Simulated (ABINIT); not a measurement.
# Soft modes of Sb

Sb, cubic, space group Pm3̄m (No. 221), with a = 3.038 Å. The phonons were computed with LDA in ABINIT by density-functional perturbation theory on 4 × 4 × 4 wavevectors (a plane-wave cutoff of 490 eV and 12 × 12 × 12 k-points), at the computed lattice constants.

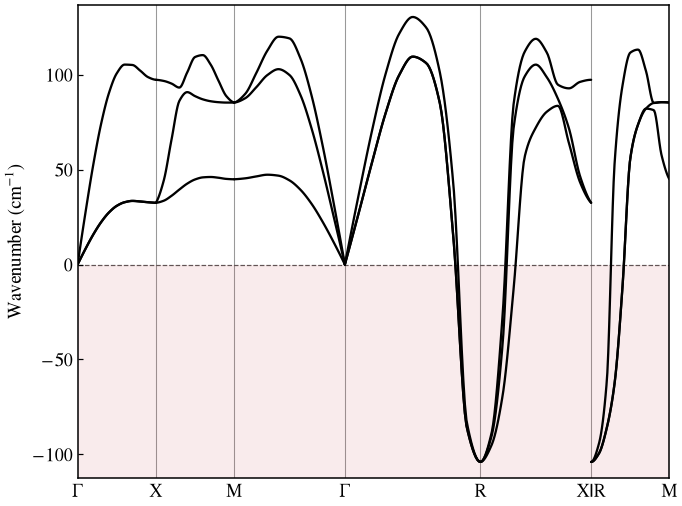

Imaginary frequencies are drawn below zero, as usual. Three branches dip below zero; the softest mode has 104i cm⁻¹, at R. In the harmonic approximation the energy therefore falls when the atoms are displaced along that mode, so this structure of Sb isn't a minimum of the energy with LDA. Vibrations at finite temperature, which this calculation leaves out, can still hold such a structure together.

Sb normally takes another structure (R3̄m).

Wall times in the study that this comes from, which may hold more runs than are used here (ABINIT, LDA, Sb, 1 atom, k-mesh 12×12×12, cutoff 18 Ha), on shared hosts:

| run | q-mesh | hardware | wall time |
| --- | --- | --- | --- |
| single point | – | 4 MPI ranks of Arm Neoverse N1 | 15 s |
| phonons by linear response | 4×4×4 | 4 MPI ranks of Arm Neoverse N1 | 51 min |
| phonon dispersion | 4×4×4 | 1 thread of Arm Neoverse N1 | 0.57 s |

Each time is that of one step. Some steps read the files of earlier runs, which need not all be listed here.
